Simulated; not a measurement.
# C₃H₃F: single points with varied inputs, part 2 of 2

Gaussian basis; the settings change from run to run. The steps go on from the part before.

## Step 7: B97/def2-TZVPD

This run has coordinates scaled by 1.12, high accuracy.

Contents of in.yaml:

```yaml
crystal:
  periodic: [false, false, false]
  atoms:
    - {symbol: C, position_ang: [-0.998666, 1.083568, 0.013385]}
    - {symbol: C, position_ang: [-0.010270, 0.016201, 0.000764]}
    - {symbol: C, position_ang: [0.994820, -1.035398, 0.036071]}
    - {symbol: F, position_ang: [1.177913, -2.018556, -1.088049]}
    - {symbol: H, position_ang: [-2.115201, 0.907843, 0.463709]}
    - {symbol: H, position_ang: [-0.745497, 2.186792, -0.432848]}
    - {symbol: H, position_ang: [1.765445, -1.216609, 0.955785]}
basis:
  gaussian: {orbitals: def2-TZVPD}
hamiltonian: {xc: {name: B97}}
accuracy: high
output: {forces: true}
```

Run with:

```bash
$ dft run in.yaml --threads 2 --pin off --events-out ev --progress --plain --max-ram 4352MiB
```

Standard output, shortened:

```text
Functional definition: B97
  name "B97"
  cite "Becke, J. Chem. Phys. 107, 8554 (1997) doi:10.1063/1.475007"
[...]
      + integral(e_c_pw_opposite_spin*poly(b97_u_opposite, cos0, cos1, cos2))
2908 factors; integrals over basis functions are off by at most 3.7e-9 eV
[...]
mean field -5872.69367882 eV, -215.8175120419 hartree, gradient 5.9e-8 eV, S^2 0.000000; 0 other end points of the search recorded, 0 dependent functions left out
[...]
reference -5872.69368146 eV, -215.8175121390 hartree; 15, 15 occupied and 163, 163 virtual orbitals, 2908 factors
Total energy: -5872.69368146 eV, -215.8175121390 hartree
Atom 0 at    -0.998666     1.083568     0.013385 Å, force     2.112740    -2.309744    -0.067174 eV/Å
Atom 1 at    -0.010270     0.016201     0.000764 Å, force     0.236077    -0.284621    -0.045763 eV/Å
Atom 2 at     0.994820    -1.035398     0.036071 Å, force    -2.133492     2.133588    -0.216864 eV/Å
Atom 3 at     1.177913    -2.018556    -1.088049 Å, force    -0.616174     2.742665     2.975762 eV/Å
Atom 4 at    -2.115201     0.907843     0.463709 Å, force     3.011730     0.319997    -1.153945 eV/Å
Atom 5 at    -0.745497     2.186792    -0.432848 Å, force    -0.523040    -2.980554     1.160675 eV/Å
Atom 6 at     1.765445    -1.216609     0.955785 Å, force    -2.087840     0.378670    -2.652692 eV/Å
Dipole moment:    -0.154765     0.386272     0.314953 e Å
```

It took 26 s on 2 threads of Arm Neoverse V1, shared host; peak memory 0.89 GiB.

Largest force 4.094 eV/Å, dipole 2.51 D.

## Step 8: MP2/def2-SVPD

Options: density fitting with cc-pVTZ-jkfit, a grid of angular degree 23, finite nuclei, the search for lower states set to full.

Contents of in.yaml:

```yaml
crystal:
  periodic: [false, false, false]
  atoms:
    - {symbol: C, position_ang: [-0.891666, 0.967471, 0.011951]}
    - {symbol: C, position_ang: [-0.009169, 0.014465, 0.000682]}
    - {symbol: C, position_ang: [0.888232, -0.924463, 0.032207]}
    - {symbol: F, position_ang: [1.051708, -1.802283, -0.971473]}
    - {symbol: H, position_ang: [-1.888572, 0.810574, 0.414026]}
    - {symbol: H, position_ang: [-0.665622, 1.952493, -0.386472]}
    - {symbol: H, position_ang: [1.576290, -1.086258, 0.853380]}
basis:
  gaussian: {orbitals: def2-SVPD, fitting: {mean_field: cc-pVTZ-jkfit}, final_grid: {core_spheres: 8, valence_spheres: 7, degree: 23}, nuclear_model: gaussian}
hamiltonian: {xc: {name: HF}}
correlation: {method: mp2}
scf: {lower_state_search: full}
```

Launched as before.

Standard output:

```text
Functional definition: HF
  name "HF"
  cite "Fock, Z. Phys. 61, 126 (1930) doi:10.1007/BF01340294"
  parent pbe
  exchange = exact_x
  correlation = 0
406 factors; integrals over basis functions are off by at most 2.4e-1 eV
mean field evaluation 1: about -5836.3052 eV, gradient 2.6e1 eV
mean field evaluation 2: about -5837.8555 eV, gradient 1.1e1 eV
mean field evaluation 4: about -5838.1353 eV, gradient 4.9e-1 eV
mean field -5838.13641900 eV, -214.5475561674 hartree, gradient 2.7e-6 eV, S^2 0.000000; 0 other end points of the search recorded, 0 dependent functions left out; unrestricted orbitals would lower it
mean field evaluation 8: about -5838.0806 eV, gradient 1.6e0 eV
4 core orbitals not correlated: weight in the atoms' cores, before any rotation towards them, 1.000 or more for the frozen orbitals, at most 0.000 for the correlated occupied ones
reference -5838.13641900 eV, -214.5475561674 hartree; 11, 11 occupied and 92, 92 virtual orbitals, 406 factors
second order -16.14535051 eV of doubles, -0.00000000 eV of singles
Total energy: -5854.28176952 eV, -215.1408868550 hartree
```

Wall time 0.4 s (2 threads of Arm Neoverse V1, shared host).

## Step 9: B2GP-PLYP/6-31++G**

This run has atoms shaken by 0.03 Å, high accuracy.

Contents of in.yaml:

```yaml
crystal:
  periodic: [false, false, false]
  atoms:
    - {symbol: C, position_ang: [-0.852200, 0.966264, -0.013300]}
    - {symbol: C, position_ang: [-0.057035, 0.049417, -0.013852]}
    - {symbol: C, position_ang: [0.873547, -0.932993, 0.092168]}
    - {symbol: F, position_ang: [1.031298, -1.781330, -0.967961]}
    - {symbol: H, position_ang: [-1.885269, 0.848285, 0.397019]}
    - {symbol: H, position_ang: [-0.648676, 1.964513, -0.355830]}
    - {symbol: H, position_ang: [1.592988, -1.103011, 0.842191]}
basis:
  gaussian: {orbitals: "6-31++G**"}
hamiltonian: {xc: {name: B2GP-PLYP}}
accuracy: high
```

Launched as before.

Standard output, shortened:

```text
Functional definition: B2GP-PLYP
  name "B2GP-PLYP"
  cite "Karton, Tarnopolsky, Lamère, Schatz & Martin, J. Phys. Chem. A 112, 12868 (2008) doi:10.1021/jp801805p"
  cite "Becke, Phys. Rev. A 38, 3098 (1988) doi:10.1103/PhysRevA.38.3098"
  cite "Lee, Yang & Parr, Phys. Rev. B 37, 785 (1988) doi:10.1103/PhysRevB.37.785"
[...]
1929 factors; integrals over basis functions are off by at most 3.1e-9 eV
[...]
mean field -5860.83935308 eV, -215.3818736060 hartree, gradient 4.7e-8 eV, S^2 0.000000; 0 other end points of the search recorded, 0 dependent functions left out
4 core orbitals not correlated: weight in the atoms' cores, before any rotation towards them, 1.000 or more for the frozen orbitals, at most 0.000 for the correlated occupied ones
reference -5860.83937320 eV, -215.3818743455 hartree; 11, 11 occupied and 79, 79 virtual orbitals, 1929 factors
second order -17.97952783 eV of doubles, -0.00000000 eV of singles
Total energy: -5867.31200322 eV, -215.6197391114 hartree
```

It took 6 s on 2 threads of Arm Neoverse V1, shared host.

## Step 10: PBE0-DH/aug-pcseg-2

Contents of in.yaml:

```yaml
crystal:
  periodic: [false, false, false]
  atoms:
    - {symbol: C, position_ang: [-0.891666, 0.967471, 0.011951]}
    - {symbol: C, position_ang: [-0.009169, 0.014465, 0.000682]}
    - {symbol: C, position_ang: [0.888232, -0.924463, 0.032207]}
    - {symbol: F, position_ang: [1.051708, -1.802283, -0.971473]}
    - {symbol: H, position_ang: [-1.888572, 0.810574, 0.414026]}
    - {symbol: H, position_ang: [-0.665622, 1.952493, -0.386472]}
    - {symbol: H, position_ang: [1.576290, -1.086258, 0.853380]}
basis:
  gaussian: {orbitals: aug-pcseg-2}
hamiltonian: {xc: {name: PBE0-DH}}
output: {forces: true}
```

Same command.

Standard output, shortened:

```text
Functional definition: PBE0-DH
  name "PBE0-DH"
  cite "Brémond & Adamo, J. Chem. Phys. 135, 024106 (2011) doi:10.1063/1.3604569"
  cite "Perdew, Burke & Ernzerhof, Phys. Rev. Lett. 77, 3865 (1996) doi:10.1103/PhysRevLett.77.3865"
[...]
1572 factors; integrals over basis functions are off by at most 7.9e-4 eV
[...]
mean field -5867.19497698 eV, -215.6154384763 hartree, gradient 9.6e-6 eV, S^2 0.000000; 0 other end points of the search recorded, 0 dependent functions left out
4 core orbitals not correlated: weight in the atoms' cores, before any rotation towards them, 1.000 or more for the frozen orbitals, at most 0.000 for the correlated occupied ones
reference -5867.19500624 eV, -215.6154395517 hartree; 11, 11 occupied and 238, 238 virtual orbitals, 1572 factors
second order -23.65466552 eV of doubles, -0.00000000 eV of singles
[...]
Total energy: -5870.15183943 eV, -215.7241011673 hartree
Atom 0 at    -0.891666     0.967471     0.011951 Å, force    -0.023677     0.027031     0.002508 eV/Å
Atom 1 at    -0.009169     0.014465     0.000682 Å, force     0.029627    -0.043853    -0.017165 eV/Å
Atom 2 at     0.888232    -0.924463     0.032207 Å, force     0.016651    -0.033314    -0.023153 eV/Å
Atom 3 at     1.051708    -1.802283    -0.971473 Å, force    -0.047988     0.184861     0.192196 eV/Å
Atom 4 at    -1.888572     0.810574     0.414026 Å, force     0.173490     0.006338    -0.063699 eV/Å
Atom 5 at    -0.665622     1.952493    -0.386472 Å, force    -0.018371    -0.172842     0.063219 eV/Å
Atom 6 at     1.576290    -1.086258     0.853380 Å, force    -0.129733     0.031779    -0.153905 eV/Å
Dipole moment:    -0.100549     0.270482     0.232510 e Å
```

Wall time 26 s (2 threads of Arm Neoverse V1, shared host); peak memory 0.9 GiB.

Largest force 0.271 eV/Å, dipole 1.78 D.

## Step 11: The runs in one table

| level | charge | multiplicity | geometry | functions | energy (eV) | time |
| --- | --- | --- | --- | --- | --- | --- |
| rPW86-PBE/def2-TZVPP | 0 | 1 | relaxed | 166 | -5888.701 | 4.3 s |
| wB97X-V/def2-TZVPP | 0 | 1 | shaken | 166 | -5869.293 | 5.5 s |
| r2SCANh/6-31G* | -1 | 2 | relaxed | 66 | -5868.636 | 3.7 s |
| B2GP-PLYP/STO-3G | 0 | 1 | relaxed | 23 | -5785.418 | 1.1 s |
| r2SCAN0/def2-mTZVPP | 0 | 1 | relaxed | 96 | -5872.792 | 1.8 s |
| B97/def2-TZVPD | 0 | 1 | scaled | 178 | -5872.694 | 26 s |
| MP2/def2-SVPD | 0 | 1 | relaxed | 107 | -5854.282 | 0.4 s |
| B2GP-PLYP/6-31++G** | 0 | 1 | shaken | 94 | -5867.312 | 6 s |
| PBE0-DH/aug-pcseg-2 | 0 | 1 | relaxed | 253 | -5870.152 | 26 s |

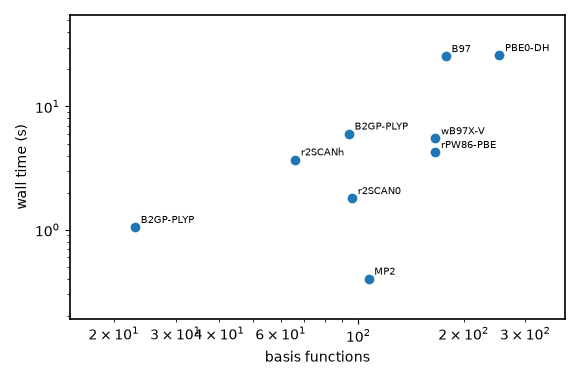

Wall time against the number of basis functions (shared host).

## Step 12: What came out

What follows sums up all 2 parts.

| quantity | value |
| --- | --- |
| runs | 9 |
| quickest | MP2/def2-SVPD, 0.4 s |
| slowest | PBE0-DH/aug-pcseg-2, 26 s |
| spread of total energies, same state and geometry | 103.3 eV |
| dipole, same state and geometry | 0.71 to 1.80 D |

**Reading.** Run time spans a factor of 65, from MP2/def2-SVPD to PBE0-DH/aug-pcseg-2. The jobs differ in tasks and options as well as level. The totals spread over 103 eV; they can't be compared across methods or bases. At the PBE0-D4/def2-TZVP geometry and in the same state, runs without warnings or point charges leave forces up to 1.98 eV/Å (B2GP-PLYP/STO-3G), against 20.8 eV/Å where the atoms were moved. At that geometry and state the dipole changes by 153 % between the lowest and highest value.
